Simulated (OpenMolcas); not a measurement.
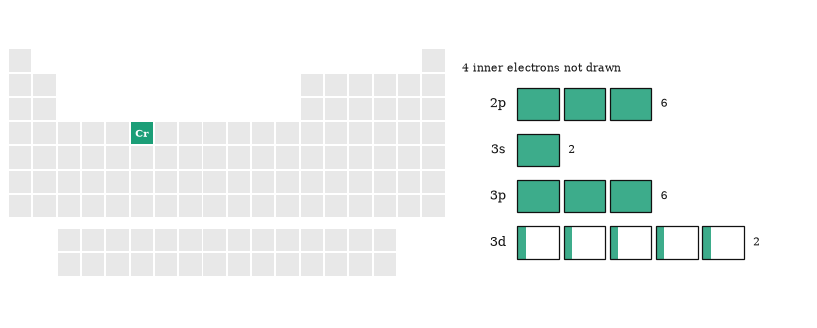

*Left, the place of chromium in the periodic table; right, the outer shells of the leading configuration of the lowest level: a box for each of the 2l + 1 orbitals, shaded by the share of the shell that is filled, with the electron count at the right.*

# Run report: Cr⁴⁺, multiconfigurational calculation

- system: Cr⁴⁺, among 6 point charges of −2 e at 1.74 Å, octahedron (Oh), whose field is part of the energies.
- method: state-averaged CASSCF, active space 2 electrons in the shell 3d, basis ANO-RCC-VDZP, DKH2 scalar Hamiltonian, spin-orbit coupling by RASSI with atomic mean-field integrals (OpenMolcas)

**Input**
```
&GATEWAY
Coord
1

Cr 0.0 0.0 0.0
Basis=ANO-RCC-VDZP
Group=XYZ
NoMove
AngMom=0.0 0.0 0.0
AMFI
XField
3 Angstrom 0
1.740000 0.000000 0.000000 -2.000000
0.000000 1.740000 0.000000 -2.000000
0.000000 0.000000 1.740000 -2.000000
&SEWARD
&RASSCF
FileOrb=start.orb
Symmetry=1
Spin=3
nActEl=2 0 0
Inactive=3 6
Ras2=5 0
CIRoot=10 10 1
SDav=10
CIMx=300
Iter=120 100
PrWF=0.3
OrbListing=Nothing
MaxOrb=0
>>> COPY $Project.JobIph JOB001
&RASSCF
FileOrb=start.orb
Symmetry=1
Spin=1
nActEl=2 0 0
Inactive=3 6
Ras2=5 0
CIRoot=15 15 1
SDav=15
CIMx=300
Iter=120 100
PrWF=0.3
OrbListing=Nothing
MaxOrb=0
>>> COPY $Project.JobIph JOB002
&RASSI
NrOfJobIphs=2 10 15
1 2 3 4 5 6 7 8 9 10
1 2 3 4 5 6 7 8 9 10 11 12 13 14 15
IphNames
JOB001
JOB002
EJob
SpinOrbit
DIPRint=1.0
SOCoupling=1000.0
Subsets=2
Property=9
'ANGMOM' 1 'ANGMOM' 2 'ANGMOM' 3 'MLTPL  1' 1 'MLTPL  1' 2 'MLTPL  1' 3
'AMFI' 1 'AMFI' 2 'AMFI' 3
SOProperty=3
'ANGMOM' 1 'ANGMOM' 2 'ANGMOM' 3
```

The file start.orb holds starting orbitals from an earlier step. A driver script formed the levels outside the program, from RASSI's spin-orbit matrix and the active-space energies, averaged over the components of each term or state.

Launched with:
```bash
OMP_NUM_THREADS=1 MOLCAS_MEM=1689 MOLCAS_PROJECT=a pymolcas a.inp > a.log  # once for each step of the input, in one work folder
```

**The program's output (extracts)**
```
--- SEWARD ---
Basis set label: CR.ANO-RCC...5S4P2D1F.

      Electronic valence basis set:
      ------------------
      Associated Effective Charge  24.000000 au
      Associated Actual Charge     24.000000 au
      Nuclear Model: Point charge

      Shell  nPrim  nBasis  Cartesian Spherical Contaminant
         s      21       5        X
         p      15       4        X
         d      10       2                 X
         f       6       1                 X
                  Relativistic Douglas-Kroll-Hess integrals:
                    - DKH order of Hamiltonian: 2
                    - DKH order of Properties : 0
                  Atomic mean-field integrals
--- RASSCF ---
Wave function specifications:
      -----------------------------

      Number of closed shell electrons          18
      Number of electrons in active shells       2
      Max number of holes in RAS1 space          0
      Max nr of electrons in RAS3 space          0
      Number of inactive orbitals                9
      Number of active orbitals                  5
      Number of secondary orbitals              20
      Spin quantum number                      1.0
      State symmetry                             1
Orbital specifications:
      -----------------------

      Symmetry species                           1   2
                                                ag  au
      Frozen orbitals                            0   0
      Inactive orbitals                          3   6
      Active orbitals                            5   0
      RAS1 orbitals                              0   0
      RAS2 orbitals                              5   0
      RAS3 orbitals                              0   0
      Secondary orbitals                         7  13
      Deleted orbitals                           0   0
      Number of basis functions                 15  19
      Number of CSFs                            10
      Number of root(s) required                10
      Iter CI   SX   CI       RASSCF       Energy    max ROT     max BLB   max BLB  Level Ln srch  Step   QN
          iter iter root      energy       change     param      element    value   shift minimum  type update
 Nr of preliminary CI iterations:   1
      Total energies have been shifted. Add                -1000.00 au
        1   1    6    0   -60.14724285    0.00E+00  -2.99E-01*   4  10 2 -5.97E-01*  0.05   0.00    SX    NO
        2   1    6    0   -60.56215515   -4.15E-01*  2.74E-02    6  12 2  1.70E-01*  0.32   0.00    SX    NO
        3   1    5    0   -60.57340434   -1.12E-02* -1.47E-02    3  12 2  1.55E-02*  0.26   0.00    SX    NO
        4   1    5    0   -60.57390971   -5.05E-04* -2.50E-03    6  12 2  7.94E-03*  0.27   0.00    SX    NO
        5   1    5    0   -60.57394082   -3.11E-05*  6.79E-04    6  12 2 -1.39E-03*  0.27   0.81    QN   YES
        6   1    4    0   -60.57394294   -2.12E-06* -3.04E-05    3  10 1  6.06E-05   0.27   1.01    QN   YES
        7   1    3    0   -60.57394295   -4.35E-09  -3.12E-06    3  10 1  1.15E-05   0.27   1.13    QN   YES
      Convergence after  7 iterations
        8   1    3    0   -60.57394295   -7.16E-11  -3.12E-06    3  10 1  3.27E-07   0.27   1.13    QN   YES
      Natural orbitals and occupation numbers for root  1
      sym 1:   0.118206   0.881794  -0.000000   0.881794   0.118206
      Natural orbitals and occupation numbers for root  2
      sym 1:   0.910451   0.910451   0.089549   0.089549  -0.000000
      Natural orbitals and occupation numbers for root  3
      sym 1:   0.089141   0.089141   0.000000   0.910859   0.910859
::    RASSCF root number  1 Total energy:  -1060.61839902
::    RASSCF root number  2 Total energy:  -1060.61839902
::    RASSCF root number  3 Total energy:  -1060.61839902
::    RASSCF root number  4 Total energy:  -1060.59426207
::    RASSCF root number  5 Total energy:  -1060.59426207
::    RASSCF root number  6 Total energy:  -1060.59426207
::    RASSCF root number  7 Total energy:  -1060.56526440
::    RASSCF root number  8 Total energy:  -1060.51206060
::    RASSCF root number  9 Total energy:  -1060.51206060
::    RASSCF root number 10 Total energy:  -1060.51206060
--- RASSCF ---
Wave function specifications:
      -----------------------------

      Number of closed shell electrons          18
      Number of electrons in active shells       2
      Max number of holes in RAS1 space          0
      Max nr of electrons in RAS3 space          0
      Number of inactive orbitals                9
      Number of active orbitals                  5
      Number of secondary orbitals              20
      Spin quantum number                      0.0
      State symmetry                             1
Orbital specifications:
      -----------------------

      Symmetry species                           1   2
                                                ag  au
      Frozen orbitals                            0   0
      Inactive orbitals                          3   6
      Active orbitals                            5   0
      RAS1 orbitals                              0   0
      RAS2 orbitals                              5   0
      RAS3 orbitals                              0   0
      Secondary orbitals                         7  13
      Deleted orbitals                           0   0
      Number of basis functions                 15  19
      Number of CSFs                            15
      Number of root(s) required                15
      Iter CI   SX   CI       RASSCF       Energy    max ROT     max BLB   max BLB  Level Ln srch  Step   QN
          iter iter root      energy       change     param      element    value   shift minimum  type update
 Nr of preliminary CI iterations:   1
      Total energies have been shifted. Add                -1000.00 au
        1   1    3    0   -60.48938326    0.00E+00   1.20E-02    6  13 1 -6.43E-03*  0.27   0.00    SX    NO
        2   1    5    0   -60.49002311   -6.40E-04*  8.39E-04    4  12 2 -7.91E-03*  0.25   0.00    SX    NO
        3   1    5    0   -60.49005005   -2.69E-05* -5.87E-04    4  12 2  8.60E-04*  0.26   0.00    SX    NO
        4   1    4    0   -60.49005153   -1.48E-06* -9.38E-05    4  12 2 -4.13E-04*  0.26   0.00    SX    NO
        5   1    4    0   -60.49005162   -9.17E-08*  2.74E-05    4  12 2  8.00E-05   0.26   0.81    QN   YES
        6   1    3    0   -60.49005163   -6.47E-09   1.53E-06    3  10 1 -3.93E-06   0.26   1.02    QN   YES
      Convergence after  6 iterations
        7   1    3    0   -60.49005163   -2.16E-11   1.53E-06    3  10 1 -7.43E-07   0.26   1.02    QN   YES
      Natural orbitals and occupation numbers for root  1
      sym 1:   0.000930   0.705543   0.150782   0.877122   0.265623
      Natural orbitals and occupation numbers for root  2
      sym 1:   0.590838   0.340853   0.009343   0.991258   0.067709
      Natural orbitals and occupation numbers for root  3
      sym 1:   0.854759   0.793414   0.000170   0.156216   0.195440
::    RASSCF root number  1 Total energy:  -1060.54014055
::    RASSCF root number  2 Total energy:  -1060.54014055
::    RASSCF root number  3 Total energy:  -1060.54014055
::    RASSCF root number  4 Total energy:  -1060.53568001
::    RASSCF root number  5 Total energy:  -1060.53568001
::    RASSCF root number  6 Total energy:  -1060.49381020
::    RASSCF root number  7 Total energy:  -1060.49381020
::    RASSCF root number  8 Total energy:  -1060.49381020
::    RASSCF root number  9 Total energy:  -1060.48172885
::    RASSCF root number 10 Total energy:  -1060.48167537
::    RASSCF root number 11 Total energy:  -1060.48167537
::    RASSCF root number 12 Total energy:  -1060.48167537
::    RASSCF root number 13 Total energy:  -1060.46702075
::    RASSCF root number 14 Total energy:  -1060.46702075
::    RASSCF root number 15 Total energy:  -1060.31676570
--- RASSI ---
SPIN-FREE ENERGIES:
  (Shifted by EMIN (a.u.) =      -1060.6183990219)

 SF State       Relative EMIN(au)   Rel lowest level(eV)    D:o, cm**(-1)      L_eff

     1             0.0000000000        0.0000000000              0.0000         3.0
     2             0.0000000000        0.0000000000              0.0000         3.0
     3             0.0000000000        0.0000000000              0.0000         3.0
     4             0.0241369529        0.6567999469           5297.4488         3.0
     5             0.0241369529        0.6567999469           5297.4488         3.0
     6             0.0241369529        0.6567999469           5297.4488         3.0
     7             0.0531346262        1.4458668373          11661.7025         3.0
    11             0.0782584732        2.1295215410          17175.7496         2.3
    12             0.0782584732        2.1295215410          17175.7496         2.3
    13             0.0782584732        2.1295215410          17175.7496         2.3
    14             0.0827190167        2.2508991135          18154.7257         2.7
    15             0.0827190167        2.2508991135          18154.7257         2.7
    10             0.1063384219        2.8936158708          23338.5859         1.0
     8             0.1063384219        2.8936158708          23338.5859         1.0
     9             0.1063384219        2.8936158708          23338.5859         1.0
    16             0.1245888249        3.3902346358          27344.0864         3.8
    17             0.1245888249        3.3902346358          27344.0864         3.8
    18             0.1245888249        3.3902346358          27344.0864         3.8
    19             0.1366701680        3.7189847291          29995.6347         3.9
    20             0.1367236518        3.7204400972          30007.3731         4.0
    21             0.1367236518        3.7204400972          30007.3731         4.0
    22             0.1367236518        3.7204400972          30007.3731         4.0
    23             0.1513782700        4.1192125743          33223.6900         3.5
    24             0.1513782700        4.1192125743          33223.6900         3.5
    25             0.3016333246        8.2078608993          66200.8627         0.5
     Dipole printing threshold changed to   1.00000000E+00
Eigenvalues of complex Hamiltonian:
   -----------------------------------
  (Shifted by EMIN (a.u.) =      -1060.6183990219)

 SO State       Relative EMIN(au)   Rel lowest level(eV)    D:o, cm**(-1)     J-value

     1            -0.0014146563        0.0000000000              0.0000         2.0
     2            -0.0014146563        0.0000000000              0.0000         2.2
     3            -0.0012352385        0.0048822076             39.3777         2.2
     4            -0.0012352385        0.0048822076             39.3777         2.1
     5            -0.0012352385        0.0048822076             39.3777         2.2
     6             0.0010133783        0.0660701871            532.8920         2.3
     7             0.0010133783        0.0660701871            532.8920         3.1
     8             0.0010133783        0.0660701871            532.8920         3.1
     9             0.0022140166        0.0987412205            796.4017         3.2
    10             0.0233866565        0.6748781015           5443.2590         2.4
    11             0.0236225972        0.6812983755           5495.0420         2.4
    12             0.0236225972        0.6812983755           5495.0420         2.4
    13             0.0236225972        0.6812983755           5495.0420         2.5
    14             0.0245965154        0.7078000413           5708.7923         2.9
    15             0.0245965154        0.7078000413           5708.7923         2.9
    16             0.0245965154        0.7078000413           5708.7923         2.5
    17             0.0247380452        0.7116512610           5739.8545         3.0
    18             0.0247380452        0.7116512610           5739.8545         2.6
    19             0.0532561085        1.4876672969          11998.8459         2.6
    20             0.0532561085        1.4876672969          11998.8459         2.8
    21             0.0532561085        1.4876672969          11998.8459         2.6
    22             0.0782294071        2.1672253711          17479.8515         2.0
    23             0.0782294071        2.1672253711          17479.8515         1.9
    24             0.0782294071        2.1672253711          17479.8515         1.6
    25             0.0825814208        2.2856496983          18435.0081         2.2
    26             0.0825814208        2.2856496983          18435.0081         2.0
    27             0.1047789383        2.8896749188          23306.8000         0.2
    28             0.1055971364        2.9119392228          23486.3737         0.7
    29             0.1055971364        2.9119392228          23486.3737         1.0
    30             0.1055971364        2.9119392228          23486.3737         0.7
    31             0.1071857451        2.9551674681          23835.0331         1.8
    32             0.1071857451        2.9551674681          23835.0331         1.0
    33             0.1071857451        2.9551674681          23835.0331         1.8
    34             0.1072332594        2.9564603987          23845.4612         2.0
    35             0.1072332594        2.9564603987          23845.4612         1.0
    36             0.1246483833        3.4303500625          27667.6391         3.3
    37             0.1246483833        3.4303500625          27667.6391         2.9
    38             0.1246483833        3.4303500625          27667.6391         2.9
    39             0.1366975153        3.7582236480          30312.1180         3.1
    40             0.1367422928        3.7594421045          30321.9455         1.6
    41             0.1367422928        3.7594421045          30321.9455         3.8
Weights of the five most important spin-orbit-free states for each spin-orbit state.

 SO State  Total energy (au)           Spin-free states, spin, and weights
 -------------------------------------------------------------------------------------------------------
    1        -0.001415       3 1.0  0.5741    2 1.0  0.2705    1 1.0  0.1450    6 1.0  0.0051    5 1.0  0.0027
    2        -0.001415       1 1.0  0.5148    2 1.0  0.3893    3 1.0  0.0856    4 1.0  0.0046    5 1.0  0.0038
    3        -0.001235       1 1.0  0.4965    2 1.0  0.3225    3 1.0  0.1769    6 1.0  0.0018    4 1.0  0.0014
    4        -0.001235       3 1.0  0.4946    2 1.0  0.4929    1 1.0  0.0085    4 1.0  0.0018    5 1.0  0.0018
    5        -0.001235       1 1.0  0.4910    3 1.0  0.3245    2 1.0  0.1805    6 1.0  0.0018    5 1.0  0.0015
    6         0.001013       3 1.0  0.4895    2 1.0  0.4860    1 1.0  0.0205    5 1.0  0.0019    4 1.0  0.0019
    7         0.001013       3 1.0  0.4967    1 1.0  0.4869    2 1.0  0.0125    6 1.0  0.0019    5 1.0  0.0014
    8         0.001013       2 1.0  0.4975    1 1.0  0.4887    3 1.0  0.0098    6 1.0  0.0019    4 1.0  0.0014
    9         0.002214       3 1.0  0.3333    2 1.0  0.3333    1 1.0  0.3333   19 0.0  0.0001   10 1.0  0.0000
   10         0.023387       4 1.0  0.3333    5 1.0  0.3333    6 1.0  0.3333    7 1.0  0.0000    2 1.0  0.0000
   11         0.023623       6 1.0  0.4945    5 1.0  0.4913    7 1.0  0.0055    4 1.0  0.0037    1 1.0  0.0019
   12         0.023623       6 1.0  0.4939    4 1.0  0.4913    7 1.0  0.0055    5 1.0  0.0044    1 1.0  0.0019
```

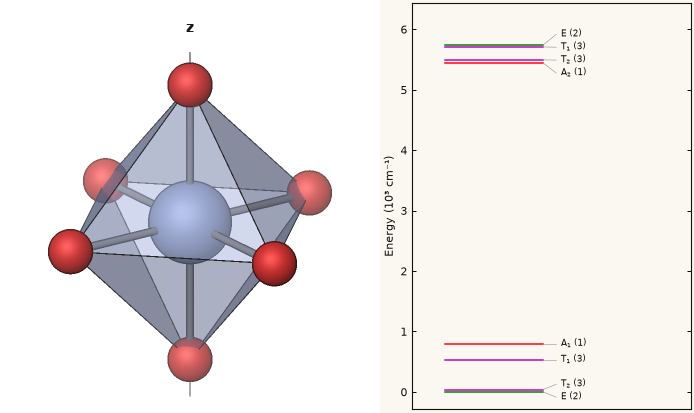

*Cr⁴⁺ (3d²) among 6 point charges of −2 e at 1.74 Å, arranged as: octahedron (Oh), with its levels. Labels give the representation in O, Td, D4 or D3 as the site allows (double group for half-integer spin) where it could be assigned and, in brackets, the degeneracy; spin-free states, where drawn, share the zero of the spin-orbit levels.*

The ground level is E, doubly degenerate, 100 % from states of spin multiplicity 3. Its principal g values are all close to zero. The next level lies at 39 cm⁻¹ (T₂).

**Key numbers**

```tsv
quantity	value
outcome	converged
energy of the lowest spin-free term	−1060.61840 hartree
energy of the lowest spin-orbit level	−1060.61981 hartree
largest spread among components of a term	0.0 cm⁻¹
hardware	1 thread of Arm Neoverse V1, 24 GiB of memory available, shared host
wall time	4.7 s
```

**Remarks**

Without dynamic correlation the splittings between terms come out too large, often by 20 to 50 %. Limits: point charges lack covalency, field too small at true ligand charges.
